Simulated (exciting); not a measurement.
# RbCdF3: the F K edge from the Bethe–Salpeter equation

Aim: the F K absorption edge of RbCdF3 with the electron–hole interaction treated explicitly, and what each term of the kernel does.

Method: X-ray absorption, core-level Bethe-Salpeter equation, exchange and statically screened direct term, Tamm-Dancoff, all-electron LAPW+lo LDA, in exciting sodium.

## 1. Set-up

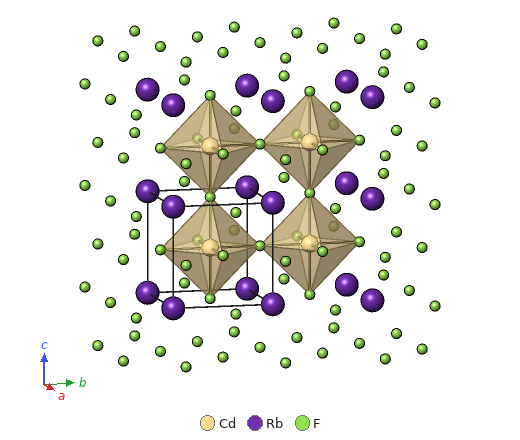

Start, viewed slightly off an axis; cadmium orange, rubidium purple, fluorine green. 1×2×2 cells are drawn. Some periodic images of atoms are drawn too.

As a file:

```xyz
5
Lattice="4.4250 0.0000 0.0000 0.0000 4.4250 0.0000 0.0000 0.0000 4.4250" Properties=species:S:1:pos:R:3 pbc="T T T"
Cd    2.2125    2.2125    2.2125
Rb    0.0000    0.0000    0.0000
F     2.2125    2.2125    0.0000
F     2.2125    0.0000    2.2125
F     0.0000    2.2125    2.2125
```

Differences between curves are given as r.m.s. difference over r.m.s. height.

## 2. Ground state

The species files are the program's own, with muffin-tin radii set in the input.

Contents of input.xml:

```
<input>
  <title>RbCdF3</title>
  <structure speciespath="." autormt="false" epslat="1.0e-5">
    <crystal>
      <basevect>8.3620016849 0.0000000000 0.0000000000</basevect>
      <basevect>0.0000000000 8.3620016849 0.0000000000</basevect>
      <basevect>0.0000000000 0.0000000000 8.3620016849</basevect>
    </crystal>
    <species speciesfile="Cd.xml" rmt="2.240">
      <atom coord="0.5000000000 0.5000000000 0.5000000000"/>
    </species>
    <species speciesfile="Rb.xml" rmt="2.464">
      <atom coord="0.0000000000 0.0000000000 0.0000000000"/>
    </species>
    <species speciesfile="F.xml" rmt="1.816">
      <atom coord="0.5000000000 0.5000000000 0.0000000000"/>
      <atom coord="0.5000000000 0.0000000000 0.5000000000"/>
      <atom coord="0.0000000000 0.5000000000 0.5000000000"/>
    </species>
  </structure>
  <groundstate do="fromscratch" xctype="LDA_PW" ngridk="3 3 3" rgkmax="7" gmaxvr="14" nempty="8" swidth="0.001" maxscl="100" epsengy="1e-5"/>
</input>
```

Launch:

```sh
$ OMP_NUM_THREADS=1 mpirun -n 4 exciting
```

Numbers of over 12 decimals in the logs are rounded to 6 here.

Output:

```text
EXCITING SODIUM started
********************************************************************************
* Ground-state run starting from atomic densities                              *
********************************************************************************
+ Starting initialization                                                      +
[... lattice and species ...]
 Spin treatment                             :    spin-unpolarised
 Number of Bravais lattice symmetries       :      48
[...]
+ Self-consistent loop stopped                                                 +
 STATE.OUT is written
********************************************************************************
* Groundstate module stopped                                                   *
********************************************************************************
 Total time spent (seconds)                 :        31.07
- CAUTION! Warnings have been written in file WARNING.OUT !                    -
| EXCITING SODIUM stopped                                                      =
[key lines of the parts left out:]
Total energy                               :     -8867.21667256
Fermi energy                               :         0.04884430
```

The job ended after 33 s (4 MPI ranks of Arm Neoverse V1, shared host).

The warnings file holds hints only, no warning.

The mesh shows a gap of 3.46 eV. Core levels (Dirac, from the valence top):

| atom | level | energy (eV) |
| --- | --- | --- |
| F | 1s1/2 | -647.3 |

## 3. A richer basis for the empty states

Each species file gets more local orbitals, built from u and its energy derivative at 0.15 Ha and u at 0.9 Ha.

input.xml is that of step 2.

Contents of SPECIES.xml, added lines:

```
<lo l="L">  <!-- L = 0, 1, 2 -->
  <wf matchingOrder="0" trialEnergy="0.1500" searchE="false"/>
  <wf matchingOrder="1" trialEnergy="0.1500" searchE="false"/>
  <wf matchingOrder="0" trialEnergy="0.9000" searchE="false"/>
</lo>
```

Launch:

```sh
$ OMP_NUM_THREADS=1 mpirun -n 4 exciting
```

Output:

```text
EXCITING SODIUM started
********************************************************************************
* Ground-state run starting from atomic densities                              *
********************************************************************************
+ Starting initialization                                                      +
[... lattice and species ...]
 Spin treatment                             :    spin-unpolarised
 Number of Bravais lattice symmetries       :      48
[...]
+ Self-consistent loop stopped                                                 +
 STATE.OUT is written
********************************************************************************
* Groundstate module stopped                                                   *
********************************************************************************
 Total time spent (seconds)                 :        35.17
- CAUTION! Warnings have been written in file WARNING.OUT !                    -
| EXCITING SODIUM stopped                                                      =
[key lines of the parts left out:]
Total energy                               :     -8867.21777622
Fermi energy                               :         0.04947954
```

Wall time 36 s (4 MPI ranks).

Against the first ground state the total energy moves by -6 meV an atom and the gap by -0.02 eV.

## 4. Screening, kernels and BSE for F atom 3

The absorber has 2 Cd at 2.21 Å (linear, site symmetry 4/mmm).

Edit input.xml of step 3 so:

```diff
@@ -20,3 +20,20 @@
   </structure>
-  <groundstate do="fromscratch" xctype="LDA_PW" ngridk="3 3 3" rgkmax="7" gmaxvr="14" nempty="8" swidth="0.001" maxscl="100" epsengy="1e-5"/>
+  <groundstate do="skip" xctype="LDA_PW" ngridk="3 3 3" rgkmax="7" gmaxvr="14" nempty="8" swidth="0.001" maxscl="100" epsengy="1e-5"/>
+  <xs xstype="BSE" ngridk="4 4 4" ngridq="4 4 4" vkloff="0.097 0.273 0.493" rgkmax="7" nempty="39" gqmax="3" lmaxapwwf="5" lmaxemat="2" broad="0.01654" tevout="true">
+    <energywindow intv="23.471 25.088" points="439"/>
+    <screening screentype="full" nempty="63"/>
+    <BSE xas="true" xasspecies="3" xasatom="1" xasedge="K" bsetype="singlet" nstlxas="1 35"/>
+    <qpointset>
+      <qpoint>0 0 0</qpoint>
+    </qpointset>
+    <plan>
+      <doonly task="xsgeneigvec"/>
+      <doonly task="writepmatxs"/>
+      <doonly task="scrgeneigvec"/>
+      <doonly task="scrwritepmat"/>
+      <doonly task="screen"/>
+      <doonly task="scrcoulint"/>
+      <doonly task="exccoulint"/>
+    </plan>
+  </xs>
 </input>
```

Contents of input.xml for the last start (plan only):

```
  <plan>
    <doonly task="bse"/>
  </plan>
```

Launch:

```sh
$ OMP_NUM_THREADS=1 mpirun -n 4 exciting
$ OMP_NUM_THREADS=4 exciting
```

Output:

```text
| EXCITING SODIUM started for task xsgeneigvec ( 301)                          =
One-shot GS runs for BSE calculations
One-shot GS runs for k+qmt/2 grids
Info(xsgeneigvec): Generating eigenvectors for Q-point      1
Info(xsgeneigvec): Generation of eigenvectors finished
| EXCITING SODIUM started for task writepmatxs ( 320)                          =
Info(writepmatxs): Momentum matrix elements finished
| EXCITING SODIUM started for task scrgeneigvec ( 401)                         =
One-shot GS runs for BSE calculations
One-shot GS runs for k+qmt/2 grids
[...]
Info(setup_bse_block): Setting up RR part of hamiltonian
Info(setup_bse_block): Singlet spin state
Info(bse): Diagonalizing RR Hamiltonian (TDA)
Info(bse): Invoking Lapack routine ZHEEVR
      4480 eigen solutions found in the interval:
         i1=       1 i2=    4480
Info(bse): Writing excition energies and oscillator strengths to text file.
Info(makespectrum_dist): Making spectrum using formula for coupling with time reversed AR basis.
Info(makespectrum_dist): Using formalism for vanishing momentum transfer.
Info(writederived): Writing quantities derived from the macroscopic dielectric function.
Info(bselauncher): Spectrum finished for iqmt=  1
Info(bselauncher): All done for BSE type singlet
```

Run time: 25 min. Hardware: 4 MPI ranks.

Wall time by task: xsgeneigvec 14 s, writepmatxs 8.2 s, scrgeneigvec 12 s, scrwritepmat 5.1 s, screen 4.6 min, scrcoulint 10 min, exccoulint 8.6 min, bse 42 s.

The F K spectrum of F atom 3 (energy from the Kohn–Sham onset, core level to the lowest empty state found on the meshes used, 650.68 eV; the ground-state mesh sets it, and the shifted mesh has its lowest transition 0.36 eV above it; Im ε scaled to the maximum of the singlet run; cut below the end of the band set):

| E (eV) | Im ε |
| --- | --- |
| -4.0 | 0.02 |
| -3.0 | 0.03 |
| -2.0 | 0.07 |
| -1.0 | 0.24 |
| 0.0 | 0.61 |
| 1.0 | 0.33 |
| 2.0 | 0.42 |
| 3.0 | 0.90 |
| 4.0 | 0.58 |
| 5.0 | 0.47 |
| 6.0 | 0.28 |
| 7.0 | 0.19 |
| 8.0 | 0.23 |
| 9.0 | 0.16 |
| 10.0 | 0.15 |
| 11.0 | 0.13 |
| 12.0 | 0.11 |
| 13.0 | 0.20 |
| 14.0 | 0.27 |
| 15.0 | 0.17 |
| 16.0 | 0.13 |
| 17.0 | 0.11 |
| 18.0 | 0.13 |
| 19.0 | 0.14 |
| 20.0 | 0.16 |
| 21.0 | 0.22 |
| 22.0 | 0.18 |
| 23.0 | 0.16 |

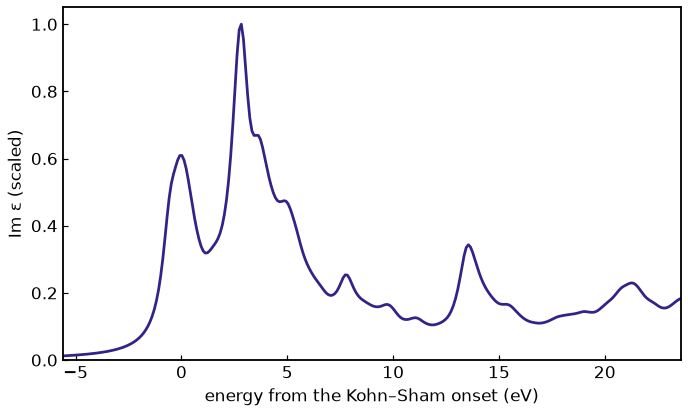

The F K edge of F atom 3.

Maxima (height): 0.0 eV (0.61), 2.8 eV (1.00), 7.7 eV (0.25), 13.6 eV (0.34) and 21.3 eV (0.23).

The Hamiltonian has 4480 rows. The lowest groups of eigenvalues and the brightest ones, on the scale above (the program counts from the shifted mesh's onset, 0.36 eV higher). Core spinors bring spin-forbidden partners, so dark means forbidden by spin or by symmetry, and the shifted mesh splits states that symmetry would keep together:

| energy (eV) | states within 10 meV | relative strength |
| --- | --- | --- |
| -1.064 | 2 | dark |
| -0.549 | 1 | dark |
| -0.534 | 1 | 0.72 |
| -0.224 | 2 | 0.019 |
| -0.092 | 1 | dark |
| -0.080 | 1 | 0.63 |
| 0.189 | 2 | 0.39 |
| 2.753 | 3 | 1.00 |
| 2.847 | 3 | 0.40 |
| 2.858 | 2 | 0.55 |
| 3.602 | 6 | 0.34 |

## 5. Independent particles

Edit input.xml of step 4 so:

```diff
@@ -24,3 +24,3 @@
     <screening screentype="full" nempty="63"/>
-    <BSE xas="true" xasspecies="3" xasatom="1" xasedge="K" bsetype="singlet" nstlxas="1 35"/>
+    <BSE xas="true" xasspecies="3" xasatom="1" xasedge="K" bsetype="IP" nstlxas="1 35"/>
     <qpointset>
@@ -29,9 +29,3 @@
     <plan>
-      <doonly task="xsgeneigvec"/>
-      <doonly task="writepmatxs"/>
-      <doonly task="scrgeneigvec"/>
-      <doonly task="scrwritepmat"/>
-      <doonly task="screen"/>
-      <doonly task="scrcoulint"/>
-      <doonly task="exccoulint"/>
+      <doonly task="bse"/>
     </plan>
```

Launch:

```sh
$ OMP_NUM_THREADS=4 exciting
```

Output:

```text
| EXCITING SODIUM started for task bse ( 445)                                  =
Info(bselauncher): Init time:    0.953368
Info(bselauncher): Setting up and diagonalizing BSE Hamiltonian.
Info(bselauncher): Using momentum transfer vectors from list :   1 to  1
Info(bselauncher): Distributing qmt-points over   1 processes.
Info(bselauncher): BSE type: IP
Info(bselauncher): Momentum transfer list index: iqmt=  1
Info(bselauncher): Momentum transfer: vqmtl=   0.000   0.000   0.000
Info(bse): Inspecting occupations...
Info(setranges_modxs): Number of non-reduced k-points:       64
[...]
highest unoccupied state:  59
  Opening gap with a scissor of:      0.000/H      0.000/eV
Info(select_transitions): Number of participating transitions:    4480
Info(bse): Selecting transitions...
Info(bse):bsegap (eV):   651.040389
Info(bse): IP requested, nothing much to do
Info(bse): Writing excition energies and oscillator strengths to text file.
Info(makespectrum_dist): Making spectrum using formula for coupling with time reversed AR basis.
Info(makespectrum_dist): Using formalism for vanishing momentum transfer.
Info(writederived): Writing quantities derived from the macroscopic dielectric function.
Info(bselauncher): Spectrum finished for iqmt=  1
Info(bselauncher): All done for BSE type IP
```

Wall time 3 s (4 threads).

Maxima (height): 7.3 eV (0.63), 9.1 eV (0.38), 10.7 eV (0.32), 16.8 eV (0.28) and 22.6 eV (0.29); 3 lower ones aren't listed. The spectrum differs from the singlet run by 76 % r.m.s. Moving the earlier curve by +3.8 eV leaves 37 %. The highest maximum lies at 7.3 eV (0.63), against 2.8 eV (1.00).

## 6. Exchange alone

Edit input.xml of step 5 so:

```diff
@@ -24,3 +24,3 @@
     <screening screentype="full" nempty="63"/>
-    <BSE xas="true" xasspecies="3" xasatom="1" xasedge="K" bsetype="IP" nstlxas="1 35"/>
+    <BSE xas="true" xasspecies="3" xasatom="1" xasedge="K" bsetype="RPA" nstlxas="1 35"/>
     <qpointset>
```

Launch:

```sh
$ OMP_NUM_THREADS=4 exciting
```

Output:

```text
| EXCITING SODIUM started for task bse ( 445)                                  =
Info(bselauncher): Init time:    0.951682
Info(bselauncher): Setting up and diagonalizing BSE Hamiltonian.
Info(bselauncher): Using momentum transfer vectors from list :   1 to  1
Info(bselauncher): Distributing qmt-points over   1 processes.
Info(bselauncher): BSE type: RPA
Info(bselauncher): Momentum transfer list index: iqmt=  1
Info(bselauncher): Momentum transfer: vqmtl=   0.000   0.000   0.000
Info(bse): Inspecting occupations...
Info(setranges_modxs): Number of non-reduced k-points:       64
[...]
Info(setup_bse_block): Setting up RR part of hamiltonian
Info(setup_bse_block): Using RPA approximation
Info(bse): Diagonalizing RR Hamiltonian (TDA)
Info(bse): Invoking Lapack routine ZHEEVR
      4480 eigen solutions found in the interval:
         i1=       1 i2=    4480
Info(bse): Writing excition energies and oscillator strengths to text file.
Info(makespectrum_dist): Making spectrum using formula for coupling with time reversed AR basis.
Info(makespectrum_dist): Using formalism for vanishing momentum transfer.
Info(writederived): Writing quantities derived from the macroscopic dielectric function.
Info(bselauncher): Spectrum finished for iqmt=  1
Info(bselauncher): All done for BSE type RPA
```

The job ended after 42 s (4 threads).

Maxima (height): 7.3 eV (0.62), 9.1 eV (0.39), 10.7 eV (0.32), 16.8 eV (0.28) and 22.6 eV (0.29); 3 lower ones aren't listed. Against the independent-particle run the r.m.s. difference is 1 %.

## 7. Local-field cutoff

Changed against the first singlet run: cutoff of the screened term (bohr⁻¹) from 3 to 4.

Edit input.xml of step 6 so:

```diff
@@ -21,6 +21,6 @@
   <groundstate do="skip" xctype="LDA_PW" ngridk="3 3 3" rgkmax="7" gmaxvr="14" nempty="8" swidth="0.001" maxscl="100" epsengy="1e-5"/>
-  <xs xstype="BSE" ngridk="4 4 4" ngridq="4 4 4" vkloff="0.097 0.273 0.493" rgkmax="7" nempty="39" gqmax="3" lmaxapwwf="5" lmaxemat="2" broad="0.01654" tevout="true">
+  <xs xstype="BSE" ngridk="4 4 4" ngridq="4 4 4" vkloff="0.097 0.273 0.493" rgkmax="7" nempty="39" gqmax="4" lmaxapwwf="5" lmaxemat="2" broad="0.01654" tevout="true">
     <energywindow intv="23.471 25.088" points="439"/>
     <screening screentype="full" nempty="63"/>
-    <BSE xas="true" xasspecies="3" xasatom="1" xasedge="K" bsetype="RPA" nstlxas="1 35"/>
+    <BSE xas="true" xasspecies="3" xasatom="1" xasedge="K" bsetype="singlet" nstlxas="1 35"/>
     <qpointset>
@@ -29,3 +29,5 @@
     <plan>
-      <doonly task="bse"/>
+      <doonly task="xsgeneigvec"/>
+      <doonly task="screen"/>
+      <doonly task="scrcoulint"/>
     </plan>
```

Contents of input.xml for the exchange start (cutoff and plan only):

```
  gqmax="3"
  <plan>
    <doonly task="exccoulint"/>
  </plan>
```

Launch:

```sh
$ OMP_NUM_THREADS=1 mpirun -n 4 exciting
$ OMP_NUM_THREADS=1 mpirun -n 4 exciting
```

Output:

```text
| EXCITING SODIUM started for task xsgeneigvec ( 301)                          =
One-shot GS runs for BSE calculations
One-shot GS runs for k+qmt/2 grids
Info(xsgeneigvec): Generating eigenvectors for Q-point      1
Info(xsgeneigvec): Generation of eigenvectors finished
| EXCITING SODIUM started for task screen ( 430)                               =
Info(screenlauncher): Calculating screening for unshifted q-grid.
Info(screenlauncher): Number of q points:      10
Info(screenlauncher): lowest (partially)  unoccupied state:     25
Info(screenlauncher): highest (partially) occupied state  :     24
Info(screenlauncher): number of occupied states considered:   24
Info(screenlauncher): number of unoccupied states considered:   64
Info(screenlauncher): Starting loop over q-points
Info(screenlauncher): Screening for unshifted q-grid finished
Info(screenlauncher): Screening finished
| EXCITING SODIUM started for task scrcoulint ( 440)                           =
Info(scrcoulintlauncher): Setting up screened Coulomb interaction matrix W.
Info(scrcoulintlauncher): Using momentum transfer vectors from list :   1 to  1
Info(scrcoulintlauncher): Calculating screened Coulomb interaction matrix W
Info(scrcoulintlauncher): Momentum transfer list index: iqmt=  1
Info(scrcoulintlauncher): Momentum transfer: vqmtl=   0.000   0.000   0.000
Info(scrcoulintlauncher): Calculating RR block of W
Info(scrcoulint): Inspecting occupations...
Info(setranges_modxs): Number of non-reduced k-points:       64
Info(setranges_modxs): Number of states considered:       64
Info(setranges_modxs): Number of (partially) occupied states:        2
Info(setranges_modxs): Highest (partially) occupied states:       24
Info(setranges_modxs): Number of (partially) unoccupied states:       40
Info(setranges_modxs): Lowest (partially) unoccupied states:       25
Info(scrcoulint): Selecting transitions...
Info(select_transitions): Inspecting transitions in the  band interval:
  lowest occupied state:   1
  highest occupied state:   2
  lowest unoccupied state:  25
  highest unoccupied state:  59
  Opening gap with a scissor of:      0.000/H      0.000/eV
Info(select_transitions): Number of participating transitions:    4480
Info(scrcoulint): Size of file SCCLI will be about     0.151873 GB
Info(scrcoulint): Using q-grid
Info(scrcoulint): Number of reduced q-points:     10
Info(scrcoulint): Number of non-reduced q-points:     64
Info(scrcoulint): Calculating W(G1,G2,qr) fourier coefficients
Info(scrcoulint): Calculating W matrix elements
Info(scrcoulintlauncher): Screened coulomb interaction finished for iqmt=   1
| EXCITING SODIUM started for task exccoulint ( 441)                           =
Info(exccoulintlauncher): Setting up exchange interaction matrix V.
Info(exccoulintlauncher): Using momentum transfer vectors from list :   1 to  1
Info(exccoulintlauncher):Calculating exchange interaction matrix V
Info(exccoulintlauncher): Momentum transfer list index: iqmt=  1
Info(exccoulintlauncher): Momentum transfer: vqmtl=   0.000   0.000   0.000
Info(exccoulintlauncher): Calculating RR block of V
Info(exccoulint): Inspecting occupations...
Info(setranges_modxs): Number of non-reduced k-points:       64
Info(setranges_modxs): Number of states considered:       64
Info(setranges_modxs): Number of (partially) occupied states:        2
Info(setranges_modxs): Highest (partially) occupied states:       24
Info(setranges_modxs): Number of (partially) unoccupied states:       40
Info(setranges_modxs): Lowest (partially) unoccupied states:       25
Info(exccoulint): Selecting transitions...
Info(select_transitions): Inspecting transitions in the  band interval:
  lowest occupied state:   1
  highest occupied state:   2
  lowest unoccupied state:  25
  highest unoccupied state:  59
  Opening gap with a scissor of:      0.000/H      0.000/eV
Info(select_transitions): Number of participating transitions:    4480
Info(exccoulint): Size of file EXCLI will be about     0.151873 GB
```

Run time: 25 min. Hardware: 4 MPI ranks.

The run was cut off at its time limit.

[end of part 1 of 2]

[Banner, clock and machine lines of the logs are left out without a mark of their own.]

[Logs are printed without paths, hosts, clocks, repeated set-up lines and the standing remarks that a program may print on its own settings, such as how far it seeks lower states.]

[Hosts, paths, dates, database ids (printed as entryN), source tags and the programs' standing remarks are cut or masked in the printed files.]
